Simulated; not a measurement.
# Run report: CH6BNOSSi, molecular dynamics

System: CH6BNOSSi, SMILES N[Si]1(S)CBO1.
Method: RKS PBE-d3bjatm/def2-SVP.

The geometry comes from this level: PBE0-D4/def2-TZVP. Figures and captions count atoms from 1; the log counts them from 0 in places.

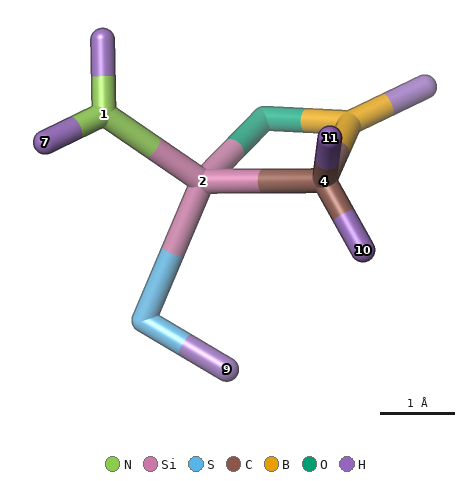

Fig. 1: The input geometry (stick view, seen on its broad side; atoms are numbered from 1 in the order of the input).

**The input**
```yaml
crystal:
  periodic: [false, false, false]
  atoms:
    - {symbol: N, position_ang: [-2.018529, -0.058150, 0.207747]}
    - {symbol: Si, position_ang: [-0.421336, -0.035689, -0.346397]}
    - {symbol: S, position_ang: [-0.510622, -0.892161, -2.288323]}
    - {symbol: C, position_ang: [1.083793, -0.417427, 0.683838]}
    - {symbol: B, position_ang: [1.230224, 1.160348, 0.521191]}
    - {symbol: O, position_ang: [0.154058, 1.559524, -0.230001]}
    - {symbol: H, position_ang: [-2.667939, -0.792039, -0.012882]}
    - {symbol: H, position_ang: [-2.367546, 0.597038, 0.885754]}
    - {symbol: H, position_ang: [0.757931, -1.331126, -2.260037]}
    - {symbol: H, position_ang: [1.885330, -1.017732, 0.250445]}
    - {symbol: H, position_ang: [0.905516, -0.767386, 1.702706]}
    - {symbol: H, position_ang: [2.046018, 1.939599, 0.919762]}
basis:
  gaussian: {orbitals: def2-SVP}
hamiltonian: {xc: {name: PBE}, dispersion: d3bjatm}
md: {timestep: 1 fs, n_steps: 30, ensemble: nvt_langevin, temperature: 1000, initial_velocities: maxwell_boltzmann, friction: 0.01, seed: 994}
```

Launch command:
```bash
dft run in.yaml --threads 4 --pin off --events-out ev --progress --plain --max-ram 10444MiB
```

**What the program printed**
```
Functional definition: PBE
  name "PBE"
  cite "Perdew, Burke & Ernzerhof, Phys. Rev. Lett. 77, 3865 (1996) doi:10.1103/PhysRevLett.77.3865"
  parent pbe
  parameter kappa = 0.804
  parameter beta = 0.06672455060314922
  exchange = pbe_x(kappa = kappa, mu = beta*pi^2/3)
  correlation = pbe_c(beta = beta)
1376 factors; their error is unknown
mean field evaluation 1: about -24023.3272 eV, gradient 8.8e1 eV
mean field evaluation 2: about -23977.0558 eV, gradient 1.6e2 eV
mean field evaluation 4: about -24038.9966 eV, gradient 1.6e1 eV
mean field evaluation 8: about -24039.5603 eV, gradient 1.5e-1 eV
mean field evaluation 16: about -24039.4829 eV, gradient 1.9e-3 eV
mean field -24039.48287358 eV, -883.4347010573 hartree, gradient 3.0e-5 eV, S^2 0.000000; 0 other end points of the search recorded, 0 dependent functions left out
the calculation of the forces begins
reference -24039.48291145 eV, -883.4347024491 hartree; 31, 31 occupied and 91, 91 virtual orbitals, 1376 factors
md step     0: t =     0.00 fs  T =   916.7 K  F+E_penalty+E_count = -24039.79941416 eV  E_kin = 1.421860 eV  (30 SCF iters)
these checks for a lower state are left out or cut short: starts, cluster_reference, orbital_swaps, neighbouring_geometries, increment
1376 factors; their error is unknown
mean field -24039.41211414 eV, -883.4321006959 hartree, gradient 1.0e-5 eV, S^2 0.000000; 0 other end points of the search recorded, 0 dependent functions left out
the calculation of the forces begins
reference -24039.41215195 eV, -883.4321020855 hartree; 31, 31 occupied and 91, 91 virtual orbitals, 1376 factors
md step     1: t =     1.00 fs  T =   907.4 K  F+E_penalty+E_count = -24039.72879679 eV  E_kin = 1.407412 eV  (31 SCF iters, 3 dispersion substeps)
[... from here on the SCF iterations and repeated set-up lines of each step are left out, up to the last step ...]
md step     2: t =     2.00 fs  T =   806.5 K  F+E_penalty+E_count = -24039.63258911 eV  E_kin = 1.250943 eV  (31 SCF iters, 3 dispersion substeps)
md step     3: t =     3.00 fs  T =   854.8 K  F+E_penalty+E_count = -24039.57049365 eV  E_kin = 1.325969 eV  (31 SCF iters, 3 dispersion substeps)
md step     4: t =     4.00 fs  T =   845.0 K  F+E_penalty+E_count = -24039.50393419 eV  E_kin = 1.310651 eV  (31 SCF iters, 3 dispersion substeps)
md step     5: t =     5.00 fs  T =   791.0 K  F+E_penalty+E_count = -24039.39064369 eV  E_kin = 1.226987 eV  (31 SCF iters, 3 dispersion substeps)
md step     6: t =     6.00 fs  T =   706.9 K  F+E_penalty+E_count = -24039.26402594 eV  E_kin = 1.096415 eV  (31 SCF iters, 3 dispersion substeps)
md step     7: t =     7.00 fs  T =   657.0 K  F+E_penalty+E_count = -24039.19447856 eV  E_kin = 1.019108 eV  (31 SCF iters, 3 dispersion substeps)
md step     8: t =     8.00 fs  T =   641.4 K  F+E_penalty+E_count = -24039.18356892 eV  E_kin = 0.994827 eV  (31 SCF iters, 3 dispersion substeps)
md step     9: t =     9.00 fs  T =   640.2 K  F+E_penalty+E_count = -24039.16795881 eV  E_kin = 0.992971 eV  (31 SCF iters, 3 dispersion substeps)
md step    10: t =    10.00 fs  T =   588.0 K  F+E_penalty+E_count = -24039.13599592 eV  E_kin = 0.912055 eV  (31 SCF iters, 3 dispersion substeps)
md step    11: t =    11.00 fs  T =   539.7 K  F+E_penalty+E_count = -24039.12926644 eV  E_kin = 0.837088 eV  (31 SCF iters, 3 dispersion substeps)
md step    12: t =    12.00 fs  T =   546.1 K  F+E_penalty+E_count = -24039.11643767 eV  E_kin = 0.847103 eV  (31 SCF iters, 3 dispersion substeps)
md step    13: t =    13.00 fs  T =   541.4 K  F+E_penalty+E_count = -24039.08524191 eV  E_kin = 0.839773 eV  (31 SCF iters, 3 dispersion substeps)
md step    14: t =    14.00 fs  T =   488.0 K  F+E_penalty+E_count = -24039.06611258 eV  E_kin = 0.756970 eV  (31 SCF iters, 3 dispersion substeps)
md step    15: t =    15.00 fs  T =   551.6 K  F+E_penalty+E_count = -24039.06022881 eV  E_kin = 0.855602 eV  (31 SCF iters, 3 dispersion substeps)
md step    16: t =    16.00 fs  T =   585.3 K  F+E_penalty+E_count = -24039.04996436 eV  E_kin = 0.907892 eV  (31 SCF iters, 3 dispersion substeps)
md step    17: t =    17.00 fs  T =   566.7 K  F+E_penalty+E_count = -24039.04321983 eV  E_kin = 0.879008 eV  (31 SCF iters, 3 dispersion substeps)
md step    18: t =    18.00 fs  T =   583.6 K  F+E_penalty+E_count = -24039.04029798 eV  E_kin = 0.905215 eV  (31 SCF iters, 3 dispersion substeps)
md step    19: t =    19.00 fs  T =   593.4 K  F+E_penalty+E_count = -24039.04871919 eV  E_kin = 0.920510 eV  (32 SCF iters, 3 dispersion substeps)
md step    20: t =    20.00 fs  T =   632.6 K  F+E_penalty+E_count = -24039.06348621 eV  E_kin = 0.981171 eV  (32 SCF iters, 3 dispersion substeps)
md step    21: t =    21.00 fs  T =   658.7 K  F+E_penalty+E_count = -24039.08558163 eV  E_kin = 1.021654 eV  (31 SCF iters, 3 dispersion substeps)
md step    22: t =    22.00 fs  T =   652.2 K  F+E_penalty+E_count = -24039.09340600 eV  E_kin = 1.011621 eV  (31 SCF iters, 3 dispersion substeps)
md step    23: t =    23.00 fs  T =   647.6 K  F+E_penalty+E_count = -24039.05980192 eV  E_kin = 1.004493 eV  (31 SCF iters, 3 dispersion substeps)
md step    24: t =    24.00 fs  T =   607.4 K  F+E_penalty+E_count = -24038.99770510 eV  E_kin = 0.942147 eV  (30 SCF iters, 3 dispersion substeps)
md step    25: t =    25.00 fs  T =   588.6 K  F+E_penalty+E_count = -24038.99217950 eV  E_kin = 0.913056 eV  (30 SCF iters, 3 dispersion substeps)
md step    26: t =    26.00 fs  T =   636.3 K  F+E_penalty+E_count = -24039.08078307 eV  E_kin = 0.987036 eV  (31 SCF iters, 3 dispersion substeps)
md step    27: t =    27.00 fs  T =   695.7 K  F+E_penalty+E_count = -24039.17098466 eV  E_kin = 1.079153 eV  (30 SCF iters, 3 dispersion substeps)
md step    28: t =    28.00 fs  T =   676.5 K  F+E_penalty+E_count = -24039.15745553 eV  E_kin = 1.049287 eV  (31 SCF iters, 3 dispersion substeps)
md step    29: t =    29.00 fs  T =   688.5 K  F+E_penalty+E_count = -24039.06543396 eV  E_kin = 1.067922 eV  (30 SCF iters, 3 dispersion substeps)
these checks for a lower state are left out or cut short: starts, cluster_reference, orbital_swaps, neighbouring_geometries, increment
1376 factors; their error is unknown
mean field -24038.69028868 eV, -883.4055740997 hartree, gradient 1.2e-5 eV, S^2 0.000000; 0 other end points of the search recorded, 0 dependent functions left out
the calculation of the forces begins
reference -24038.69032614 eV, -883.4055754763 hartree; 31, 31 occupied and 91, 91 virtual orbitals, 1376 factors
1376 factors; their error is unknown
mean field evaluation 256: about -24023.0370 eV, gradient 8.6e1 eV
mean field -24038.69028868 eV, -883.4055740997 hartree, gradient 1.3e-5 eV, S^2 0.000000; 1 other end points of the search recorded, 0 dependent functions left out
the calculation of the forces begins
reference -24038.69032614 eV, -883.4055754763 hartree; 31, 31 occupied and 91, 91 virtual orbitals, 1376 factors
md step    30: t =    30.00 fs  T =   643.6 K  F+E_penalty+E_count = -24039.00721218 eV  E_kin = 0.998248 eV  (30 SCF iters, 3 dispersion substeps)
```

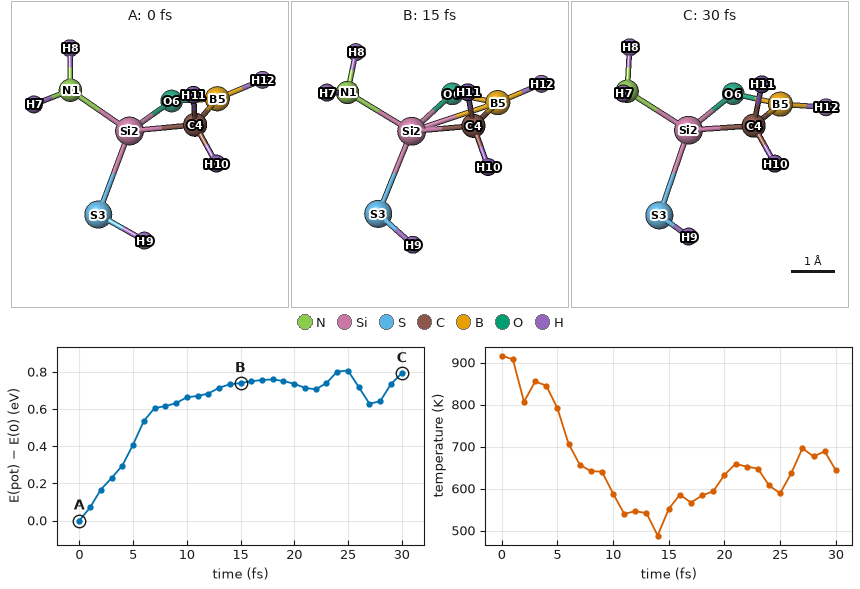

Fig. 2: Frames of the molecular dynamics (ball-and-stick, seen at a tilt) above the curves, on which the letters mark them. The trajectory kept here has 31 frames over 30 fs. The temperature starts at 917 K, ranges from 488 to 917 K and averages 626 K over the second half. The potential energy ends 0.792 eV above its first value. After an unweighted best fit of the last frame on the first, the root-mean-square displacement is 0.32 Å, and H7 has moved furthest (0.67 Å).

```
Total energy: -24039.00724964 eV, -883.4172221999 hartree
Atom 0 at    -2.189768    -0.086208     0.001595 Å, force    -0.807364     1.664041     0.220460 eV/Å
Atom 1 at    -0.510907    -0.010119    -0.352840 Å, force     0.566103     0.153228     1.216695 eV/Å
Atom 2 at    -0.310232    -1.076617    -2.186590 Å, force     0.833944    -0.820642     0.030181 eV/Å
Atom 3 at     0.865633    -0.388323     0.883268 Å, force     0.427247     0.844869     1.992552 eV/Å
Atom 4 at     1.184149     1.175547     0.558511 Å, force    -1.710780    -1.920533    -0.914228 eV/Å
Atom 5 at     0.052951     1.625120    -0.102904 Å, force     0.080807     0.396610    -0.606261 eV/Å
Atom 6 at    -2.219125    -0.912364     0.552210 Å, force    -0.602514    -1.903679     0.647312 eV/Å
Atom 7 at    -2.568211     0.614824     0.673321 Å, force     0.382485     0.030985    -0.572025 eV/Å
Atom 8 at     0.554874    -2.047139    -1.624193 Å, force    -0.582629     0.945075    -0.451278 eV/Å
Atom 9 at     1.698371    -1.088391     0.670209 Å, force    -0.133064    -0.133825     0.206095 eV/Å
Atom 10 at     0.654872    -0.339301     2.070296 Å, force     0.067232    -0.489164    -2.230777 eV/Å
Atom 11 at     2.173094     1.752980     0.581643 Å, force     1.478533     1.233036     0.461276 eV/Å
Dipole moment:    -0.006005    -0.347817     0.462324 e Å
```

**Trajectory as extended XYZ (Å, eV, eV/Å), 8 of the 31 frames kept, from step=0 to step=30**
```
12
Properties=species:S:1:pos:R:3:forces:R:3 step=0 time_fs=0.0 energy=-24039.79941 temperature=916.7
N    -2.0185   -0.0582    0.2077   -0.0826   0.0673  -0.0405
Si   -0.4213   -0.0357   -0.3464   -0.0758  -0.9701  -0.2142
S    -0.5106   -0.8922   -2.2883   -0.4838   0.0008  -0.4265
C     1.0838   -0.4174    0.6838    0.0225   0.2061  -0.0632
B     1.2302    1.1603    0.5212    0.0825  -0.2382   0.0965
O     0.1541    1.5595   -0.2300    0.0695   1.3272  -0.1574
H    -2.6679   -0.7920   -0.0129   -0.4447  -0.5050  -0.1557
H    -2.3675    0.5970    0.8858   -0.2388   0.4546   0.4604
H     0.7579   -1.3311   -2.2600    0.4642  -0.1708   0.0141
H     1.8853   -1.0177    0.2504    0.4480  -0.3291  -0.2084
H     0.9055   -0.7674    1.7027   -0.0881  -0.1941   0.5384
H     2.0460    1.9396    0.9198    0.3271   0.3515   0.1565
12
Properties=species:S:1:pos:R:3:forces:R:3 step=4 time_fs=4.0 energy=-24039.50393 temperature=845.0
N    -2.0307   -0.0678    0.1432   -2.2505  -0.6681   0.8515
Si   -0.4106   -0.0339   -0.3378   -0.2041  -0.5017  -0.6739
S    -0.4855   -0.9081   -2.2762    1.7280  -1.0620  -0.4118
C     1.0703   -0.4279    0.7154   -0.1636  -0.0419  -0.4863
B     1.2154    1.1649    0.5090   -0.4600   0.2195  -0.0319
O     0.1262    1.6138   -0.2334    0.2864  -0.5341   0.2074
H    -2.7092   -0.8791    0.1691    1.2252   0.8717  -0.3576
H    -2.3935    0.6374    0.7949    0.2227   0.1000  -0.1044
H     0.8355   -1.5430   -2.2428   -1.7302   0.9279   0.0048
H     1.7486   -1.1740    0.2365    0.1268   0.3714   0.4263
H     0.7088   -0.7737    1.7033    0.3667   0.0384   0.1822
H     1.9275    2.0322    0.8871    0.8525   0.2790   0.3939
12
Properties=species:S:1:pos:R:3:forces:R:3 step=9 time_fs=9.0 energy=-24039.16796 temperature=640.2
N    -2.0733   -0.0912    0.0851    0.0920   2.0737   0.7697
Si   -0.3996   -0.0357   -0.3328   -1.6029  -0.1015  -0.8674
S    -0.4491   -0.9326   -2.2701   -0.9846   0.4832  -0.4459
C     1.0254   -0.4475    0.7611   -0.5036  -0.4548   0.0780
B     1.1927    1.1653    0.4819    0.2575   1.7538   1.0891
O     0.0955    1.6792   -0.2176    0.3696  -2.2808   0.1427
H    -2.6441   -0.8737    0.3346   -0.2816  -1.0939  -0.0986
H    -2.3769    0.7055    0.6845    0.1916  -0.3757  -0.3988
H     0.6569   -1.6411   -2.1720    1.1621  -0.5335   0.1175
H     1.6358   -1.2866    0.2975   -0.0264   0.9066   0.6954
H     0.5206   -0.7940    1.7490    1.0923   0.6435  -0.9784
H     1.8956    2.1208    0.8955    0.2342  -1.0204  -0.1032
12
Properties=species:S:1:pos:R:3:forces:R:3 step=13 time_fs=13.0 energy=-24039.08524 temperature=541.4
N    -2.1082   -0.0929    0.0547    0.3861  -0.5465   0.1778
Si   -0.3960   -0.0356   -0.3387   -2.0800  -0.1286  -0.4039
S    -0.4261   -0.9520   -2.2576    0.1802  -0.2431  -0.5209
C     0.9793   -0.4783    0.7949    0.4193   2.5242  -2.7997
B     1.1872    1.1834    0.4719   -0.5218   0.3055   1.1021
O     0.0768    1.7127   -0.1900    0.5497  -2.6904  -0.0024
H    -2.5684   -0.9611    0.4308    0.5895   0.9430  -0.4955
H    -2.3184    0.7210    0.6179   -0.5747   0.3823   0.5413
H     0.6449   -1.7834   -2.0889    0.0777   0.2305   0.0218
H     1.6157   -1.2647    0.4162    0.8728  -0.3712  -0.1473
H     0.5639   -0.7274    1.7192   -0.6689  -0.3114   2.4172
H     1.9240    2.0316    0.8958    0.7701  -0.0943   0.1095
12
Properties=species:S:1:pos:R:3:forces:R:3 step=17 time_fs=17.0 energy=-24039.04322 temperature=566.7
N    -2.1325   -0.0955    0.0248    0.5002   0.7885   0.7710
Si   -0.4064   -0.0417   -0.3454   -1.7898   0.0382   0.2375
S    -0.4039   -0.9761   -2.2448    1.1229  -1.0685  -0.4719
C     0.9420   -0.4926    0.8151    1.0109   0.5047   0.0978
B     1.1821    1.2046    0.4707   -0.4188  -0.6281   1.1434
O     0.0709    1.7272   -0.1588    0.4228  -2.5016  -0.2557
H    -2.4270   -0.9847    0.4875    0.0695   0.7268  -0.3072
H    -2.3250    0.7402    0.6296   -0.2748  -0.8588  -0.2317
H     0.6445   -1.9123   -1.9959   -0.8263   1.0765  -0.1836
H     1.7164   -1.3042    0.5058   -0.9402   1.3004   0.4514
H     0.5984   -0.6675    1.9083    0.4580   0.3714  -1.3189
H     2.0246    1.9401    0.8808    0.6654   0.2505   0.0678
12
Properties=species:S:1:pos:R:3:forces:R:3 step=21 time_fs=21.0 energy=-24039.08558 temperature=658.7
N    -2.1588   -0.0954    0.0029    0.7386   1.4887  -0.1354
Si   -0.4351   -0.0420   -0.3506   -0.9460   0.2752   0.6682
S    -0.3761   -1.0102   -2.2279   -0.5833   0.5720  -0.9776
C     0.9090   -0.4911    0.8350   -0.1475   2.2959   0.9740
B     1.1780    1.2194    0.4852    0.9676  -0.8058   1.1397
O     0.0680    1.7147   -0.1370    0.2178  -1.7429  -0.3976
H    -2.2740   -0.9364    0.5386   -0.5322  -1.1307   0.4919
H    -2.3382    0.6769    0.6604   -0.3056   0.0457   0.0325
H     0.5473   -1.8998   -1.9046    0.9369  -0.5436   0.3063
H     1.6865   -1.2206    0.6131    0.4352  -0.2709  -0.2572
H     0.6606   -0.5627    1.9702    0.0620   0.1500  -1.5075
H     2.2030    1.8800    0.8244   -0.8436  -0.3337  -0.3374
12
Properties=species:S:1:pos:R:3:forces:R:3 step=26 time_fs=26.0 energy=-24039.08078 temperature=636.3
N    -2.1743   -0.0851   -0.0120   -0.6556  -0.8073   2.1092
Si   -0.4805   -0.0301   -0.3509    0.3744   0.4747   1.0166
S    -0.3387   -1.0479   -2.2056   -0.0856   0.1912  -0.6563
C     0.8726   -0.4417    0.8717    1.5232   1.4490  -2.6258
B     1.1789    1.2046    0.5329    0.3089  -1.3089  -0.2526
O     0.0618    1.6735   -0.1193    0.2605  -0.7589  -0.3846
H    -2.1901   -0.9507    0.6258   -0.4057   0.7074  -1.1753
H    -2.4455    0.6232    0.7028    0.1078   0.1155  -0.5264
H     0.5467   -1.9523   -1.7468    0.4169  -0.1223   0.1400
H     1.7184   -1.1447    0.6577   -0.3953   0.2261  -0.0626
H     0.7342   -0.4127    1.9107   -0.8505  -0.2514   2.2991
H     2.2538    1.8010    0.6916   -0.5988   0.0849   0.1188
12
Properties=species:S:1:pos:R:3:forces:R:3 step=30 time_fs=30.0 energy=-24039.00721 temperature=643.6
N    -2.1898   -0.0862    0.0016   -0.8074   1.6640   0.2205
Si   -0.5109   -0.0101   -0.3528    0.5661   0.1532   1.2167
S    -0.3102   -1.0766   -2.1866    0.8339  -0.8206   0.0302
C     0.8656   -0.3883    0.8833    0.4272   0.8449   1.9926
B     1.1841    1.1755    0.5585   -1.7108  -1.9205  -0.9142
O     0.0530    1.6251   -0.1029    0.0808   0.3966  -0.6063
H    -2.2191   -0.9124    0.5522   -0.6025  -1.9037   0.6473
H    -2.5682    0.6148    0.6733    0.3825   0.0310  -0.5720
H     0.5549   -2.0471   -1.6242   -0.5826   0.9451  -0.4513
H     1.6984   -1.0884    0.6702   -0.1331  -0.1338   0.2061
H     0.6549   -0.3393    2.0703    0.0672  -0.4892  -2.2308
H     2.1731    1.7530    0.5816    1.4785   1.2330   0.4613
```

**Key numbers**

| quantity | value |
| --- | --- |
| outcome | finished |
| mean temperature over the second half | 626 K |
| trajectory | 30 steps, 30 fs |
| ensemble | nvt_langevin |
| temperature in the input | 1000 K |
| time step | 1 fs |
| potential energy (last step) | −24039.0072 eV |
| mean-field energy (last step) | −24038.6903 eV |
| dispersion energy (last step) | −0.3169 eV |
| SCF solution under orbital rotations (last step) | stable |
| largest force (length of the vector) (last step) | 2.730 eV/Å |
| dipole moment (last step) | 2.78 D |
| hardware | 4 threads of Arm Neoverse V2, 23 GiB of memory available, shared host |
| wall time | 46 s (CPU time 2.9 min) |
| peak memory | 0.53 GiB |

So short a trajectory is not equilibrated. The logged temperature at the start can lie below the typed one, since it is counted over all degrees of freedom. The mean temperature stays far from the 1000 K of the thermostat over the second half: the run isn't equilibrated.
